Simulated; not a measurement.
# C₂H₄BFO: a spread of methods and bases

Aim: run C₂H₄BFO under a spread of inputs, and see what each costs and gives.

Method: the settings change from run to run; program: unnamed code, Gaussian basis.

### 1 The geometry

The geometry comes from an earlier relaxation with PBE0-D4 in a triple-zeta def2 set; it is a stationary point, not always the lowest conformer.

SMILES `OC1CB1F`, 9 atoms, charge 0, spin multiplicity 1.

Atoms are counted from 1 here; the program's logs count them from 0.

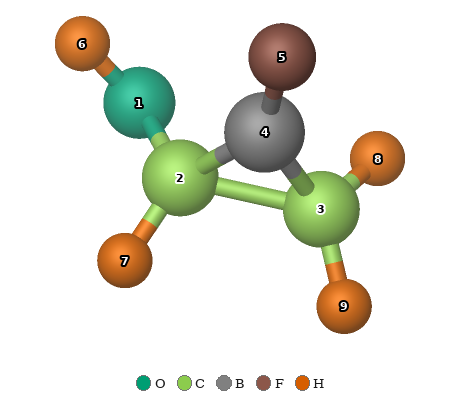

The geometry (oxygen teal, carbon green, boron grey, fluorine brown, hydrogen orange); atoms are numbered from 1 in the order of the file.

Coordinates:

```
O    -0.37855    1.50708    0.63371
C     0.31411    0.54152   -0.11234
C     0.33433   -0.91572    0.47547
B    -0.37450   -0.61859   -0.82279
F    -1.23022   -1.02100   -1.72917
H    -0.88629    2.05180    0.02745
H     1.31436    0.85169   -0.42135
H    -0.32023   -1.08253    1.33179
H     1.31538   -1.36044    0.60002
```

### 2 r2SCAN0/def2-TZVPP

Contents of in.yaml:

```yaml
crystal:
  periodic: [false, false, false]
  atoms:
    - {symbol: O, position_ang: [-0.378548, 1.507076, 0.633713]}
    - {symbol: C, position_ang: [0.314115, 0.541517, -0.112340]}
    - {symbol: C, position_ang: [0.334332, -0.915717, 0.475471]}
    - {symbol: B, position_ang: [-0.374503, -0.618589, -0.822790]}
    - {symbol: F, position_ang: [-1.230222, -1.021003, -1.729167]}
    - {symbol: H, position_ang: [-0.886289, 2.051800, 0.027454]}
    - {symbol: H, position_ang: [1.314362, 0.851687, -0.421346]}
    - {symbol: H, position_ang: [-0.320229, -1.082530, 1.331789]}
    - {symbol: H, position_ang: [1.315382, -1.360443, 0.600018]}
basis:
  gaussian: {orbitals: def2-TZVPP}
hamiltonian: {xc: {name: r2SCAN0}}
output: {forces: true}
```

Started as:

```console
dft run in.yaml --threads 2 --pin off --events-out ev --progress --plain --max-ram 4352MiB
```

The log of the run (excerpt; [...] marks lines left out):

```text
Functional definition: r2SCAN0
  name "r2SCAN0"
  cite "Bursch, Neugebauer, Ehlert & Grimme, J. Chem. Phys. 156, 134105 (2022) doi:10.1063/5.0086040"
  cite "Furness, Kaplan, Ning, Perdew & Sun, J. Phys. Chem. Lett. 11, 8208 (2020) doi:10.1021/acs.jpclett.0c02405"
  cite "Furness, Kaplan, Ning, Perdew & Sun, J. Phys. Chem. Lett. 11, 9248 (2020) doi:10.1021/acs.jpclett.0c03077"
  parent r2scan
[...]
1072 factors; their error is unknown
[...]
mean field -7577.36182087 eV, -278.4629107968 hartree, gradient 3.1e-5 eV, S^2 0.000000; 0 other end points of the search recorded, 0 dependent functions left out
[...]
reference -7577.36182992 eV, -278.4629111292 hartree; 19, 19 occupied and 192, 192 virtual orbitals, 1072 factors
Total energy: -7577.36182992 eV, -278.4629111292 hartree
Atom 0 at    -0.378548     1.507076     0.633713 Å, force    -0.146322     0.125563    -0.287113 eV/Å
Atom 1 at     0.314115     0.541517    -0.112340 Å, force     0.075367    -0.016760    -0.081842 eV/Å
Atom 2 at     0.334332    -0.915717     0.475471 Å, force     0.006882    -0.061128     0.046406 eV/Å
Atom 3 at    -0.374503    -0.618589    -0.822790 Å, force    -0.059647     0.009906     0.007948 eV/Å
Atom 4 at    -1.230222    -1.021003    -1.729167 Å, force     0.167513     0.074590     0.173177 eV/Å
Atom 5 at    -0.886289     2.051800     0.027454 Å, force     0.195628    -0.205776     0.238658 eV/Å
Atom 6 at     1.314362     0.851687    -0.421346 Å, force    -0.174880    -0.045599     0.066487 eV/Å
Atom 7 at    -0.320229    -1.082530     1.331789 Å, force     0.103009     0.037787    -0.143202 eV/Å
Atom 8 at     1.315382    -1.360443     0.600018 Å, force    -0.167550     0.081417    -0.020519 eV/Å
Dipole moment:     0.097847     0.040887    -0.141558 e Å
```

It took 7.5 s on 2 threads of Arm Neoverse V1, shared host.

Largest force 0.371 eV/Å, dipole 0.85 D.

### 3 SPW92/x2c-TZVPPall

Options: atoms shaken by 0.03 Å.

Contents of in.yaml:

```yaml
crystal:
  periodic: [false, false, false]
  atoms:
    - {symbol: O, position_ang: [-0.328009, 1.520030, 0.666422]}
    - {symbol: C, position_ang: [0.290194, 0.557995, -0.136007]}
    - {symbol: C, position_ang: [0.313810, -0.878471, 0.465684]}
    - {symbol: B, position_ang: [-0.359744, -0.565212, -0.864992]}
    - {symbol: F, position_ang: [-1.204914, -0.986652, -1.740545]}
    - {symbol: H, position_ang: [-0.928490, 2.081674, 0.059923]}
    - {symbol: H, position_ang: [1.337955, 0.861669, -0.384779]}
    - {symbol: H, position_ang: [-0.286540, -1.000088, 1.351181]}
    - {symbol: H, position_ang: [1.319613, -1.385012, 0.581052]}
basis:
  gaussian: {orbitals: x2c-TZVPPall}
hamiltonian: {xc: {name: SPW92}}
output: {forces: true}
```

Same command.

The log of the run (excerpt; [...] marks lines left out):

```text
Functional definition: SPW92
  name "SPW92"
  cite "Dirac, Proc. Camb. Phil. Soc. 26, 376 (1930) doi:10.1017/S0305004100016108"
  cite "Slater, Phys. Rev. 81, 385 (1951) doi:10.1103/PhysRev.81.385"
  cite "Perdew & Wang, Phys. Rev. B 45, 13244 (1992) doi:10.1103/PhysRevB.45.13244"
[...]
1073 factors; their error is unknown
[...]
mean field -7527.49178461 eV, -276.6302207674 hartree, gradient 1.1e-5 eV, S^2 0.000000; 0 other end points of the search recorded, 0 dependent functions left out
[...]
reference -7527.49182262 eV, -276.6302221641 hartree; 19, 19 occupied and 192, 192 virtual orbitals, 1073 factors
Total energy: -7527.49182262 eV, -276.6302221641 hartree
Relativity: scalar
Atom 0 at    -0.328009     1.520030     0.666422 Å, force    -1.550349     1.161376    -1.462164 eV/Å
Atom 1 at     0.290194     0.557995    -0.136007 Å, force     1.564709     0.868371     0.715032 eV/Å
Atom 2 at     0.313810    -0.878471     0.465684 Å, force     1.264536    -0.495569    -0.973792 eV/Å
Atom 3 at    -0.359744    -0.565212    -0.864992 Å, force     0.048066    -0.627737     1.059339 eV/Å
Atom 4 at    -1.204914    -0.986652    -1.740545 Å, force    -0.578955    -0.181593    -0.784642 eV/Å
Atom 5 at    -0.928490     2.081674     0.059923 Å, force     1.149233    -1.027654     1.290644 eV/Å
Atom 6 at     1.337955     0.861669    -0.384779 Å, force    -0.403305    -0.158818    -0.204612 eV/Å
Atom 7 at    -0.286540    -1.000088     1.351181 Å, force    -0.617558    -0.196078     0.472975 eV/Å
Atom 8 at     1.319613    -1.385012     0.581052 Å, force    -0.876376     0.657703    -0.112779 eV/Å
Dipole moment:     0.048918     0.079229    -0.148232 e Å
```

Run time: 2.3 s. Hardware: 2 threads of Arm Neoverse V1, shared host.

Largest force 2.427 eV/Å, dipole 0.84 D.

### 4 CAM-B3LYP/def2-SVPD

Options: charge +1, multiplicity 2, restricted open-shell orbitals, relativity set to scalar.

Contents of in.yaml:

```yaml
crystal:
  periodic: [false, false, false]
  atoms:
    - {symbol: O, position_ang: [-0.378548, 1.507076, 0.633713]}
    - {symbol: C, position_ang: [0.314115, 0.541517, -0.112340]}
    - {symbol: C, position_ang: [0.334332, -0.915717, 0.475471]}
    - {symbol: B, position_ang: [-0.374503, -0.618589, -0.822790]}
    - {symbol: F, position_ang: [-1.230222, -1.021003, -1.729167]}
    - {symbol: H, position_ang: [-0.886289, 2.051800, 0.027454]}
    - {symbol: H, position_ang: [1.314362, 0.851687, -0.421346]}
    - {symbol: H, position_ang: [-0.320229, -1.082530, 1.331789]}
    - {symbol: H, position_ang: [1.315382, -1.360443, 0.600018]}
basis:
  gaussian: {orbitals: def2-SVPD}
total_charge: 1
magnetization: {spin_polarized: false, initial_magnetization: 1}
hamiltonian: {xc: {name: CAM-B3LYP}, pseudopotentials: {relativity: scalar}}
output: {forces: true}
```

The command is unchanged.

The log of the run (excerpt; [...] marks lines left out):

```text
Functional definition: CAM-B3LYP
  name "CAM-B3LYP"
  cite "Yanai, Tew & Handy, Chem. Phys. Lett. 393, 51 (2004) doi:10.1016/j.cplett.2004.06.011"
  cite "Iikura, Tsuneda, Yanai & Hirao, J. Chem. Phys. 115, 3540 (2001) doi:10.1063/1.1383587"
  cite "Becke, Phys. Rev. A 38, 3098 (1988) doi:10.1103/PhysRevA.38.3098"
  cite "Lee, Yang & Parr, Phys. Rev. B 37, 785 (1988) doi:10.1103/PhysRevB.37.785"
  cite "Vosko, Wilk & Nusair, Can. J. Phys. 58, 1200 (1980) doi:10.1139/p80-159"
[...]
  # Exact exchange under (alpha + beta erf(omega r))/r, Becke's under what is left of 1/r.
[...]
1123 factors; their error is unknown
462 factors; integrals over basis functions are off by at most 2.4e-5 eV
[...]
mean field -7565.51519919 eV, -278.0275554797 hartree, gradient 4.4e-5 eV, S^2 0.750000; 2 other end points of the search recorded, 0 dependent functions left out
[...]
Total energy: -7565.51532957 eV, -278.0275602711 hartree
Relativity: scalar
Atom 0 at    -0.378548     1.507076     0.633713 Å, force     0.431807    -2.533446    -1.661001 eV/Å
Atom 1 at     0.314115     0.541517    -0.112340 Å, force     1.117661     1.353904     5.153713 eV/Å
Atom 2 at     0.334332    -0.915717     0.475471 Å, force     0.625862     2.571002     0.568656 eV/Å
Atom 3 at    -0.374503    -0.618589    -0.822790 Å, force    -3.457111    -3.256765    -3.789480 eV/Å
Atom 4 at    -1.230222    -1.021003    -1.729167 Å, force     1.538534     1.001054     1.535255 eV/Å
Atom 5 at    -0.886289     2.051800     0.027454 Å, force    -0.172146     1.129911    -0.192087 eV/Å
Atom 6 at     1.314362     0.851687    -0.421346 Å, force     0.116415     0.197629    -1.067984 eV/Å
Atom 7 at    -0.320229    -1.082530     1.331789 Å, force    -0.590270    -0.137557    -0.005067 eV/Å
Atom 8 at     1.315382    -1.360443     0.600018 Å, force     0.389247    -0.325732    -0.542005 eV/Å
Dipole moment:     0.352526     0.137682     0.043039 e Å
```

Wall time 8.5 s (2 threads of Arm Neoverse V1, shared host).

Largest force 6.076 eV/Å.

### 5 SVWN5/cc-pVTZ-DK

This run has unrestricted orbitals, a point charge of 1.00 e beside it, high accuracy.

Edit in.yaml of step 4 so:

```diff
@@ -13,6 +13,6 @@
 basis:
-  gaussian: {orbitals: def2-SVPD}
-total_charge: 1
-magnetization: {spin_polarized: false, initial_magnetization: 1}
-hamiltonian: {xc: {name: CAM-B3LYP}, pseudopotentials: {relativity: scalar}}
+  gaussian: {orbitals: cc-pVTZ-DK, point_charges: [{charge: 1.00, position_ang: [5.138, 0.168, -0.340]}]}
+magnetization: {spin_polarized: true, initial_magnetization: 0}
+hamiltonian: {xc: {name: SVWN5}}
+accuracy: high
 output: {forces: true}
```

The command is unchanged.

The log of the run (excerpt; [...] marks lines left out):

```text
Functional definition: SVWN5
  name "SVWN5"
  cite "Dirac, Proc. Camb. Phil. Soc. 26, 376 (1930) doi:10.1017/S0305004100016108"
  cite "Slater, Phys. Rev. 81, 385 (1951) doi:10.1103/PhysRev.81.385"
  cite "Vosko, Wilk & Nusair, Can. J. Phys. 58, 1200 (1980) doi:10.1139/p80-159"
[...]
3637 factors; integrals over basis functions are off by at most 3.2e-9 eV
[...]
mean field -7527.62115990 eV, -276.6349752215 hartree, gradient 5.6e-8 eV, S^2 0.000000; 0 other end points of the search recorded, 0 dependent functions left out
[...]
reference -7527.62116362 eV, -276.6349753581 hartree; 19, 19 occupied and 187, 187 virtual orbitals, 3637 factors
Total energy: -7527.62116362 eV, -276.6349753581 hartree
Relativity: scalar
Atom 0 at    -0.378548     1.507076     0.633713 Å, force     0.629866    -0.654832     0.158438 eV/Å
Atom 1 at     0.314115     0.541517    -0.112340 Å, force    -0.607531     0.023668     0.367970 eV/Å
Atom 2 at     0.334332    -0.915717     0.475471 Å, force    -0.102270     0.367292    -0.438108 eV/Å
Atom 3 at    -0.374503    -0.618589    -0.822790 Å, force    -0.256156    -0.116553    -0.197084 eV/Å
Atom 4 at    -1.230222    -1.021003    -1.729167 Å, force     0.286838     0.131311     0.305220 eV/Å
Atom 5 at    -0.886289     2.051800     0.027454 Å, force    -0.414909     0.354369    -0.367858 eV/Å
Atom 6 at     1.314362     0.851687    -0.421346 Å, force     0.429955     0.128673    -0.171228 eV/Å
Atom 7 at    -0.320229    -1.082530     1.331789 Å, force    -0.180885    -0.066692     0.237666 eV/Å
Atom 8 at     1.315382    -1.360443     0.600018 Å, force     0.226430    -0.183874     0.086827 eV/Å
Dipole moment:    -0.136519     0.045297    -0.113950 e Å
```

Wall time 19 s (2 threads of Arm Neoverse V1, shared host); peak memory 1.1 GiB.

Largest force 0.922 eV/Å, dipole 0.88 D, ⟨S²⟩ 0.000.

(Continued in part 2 of 2.)
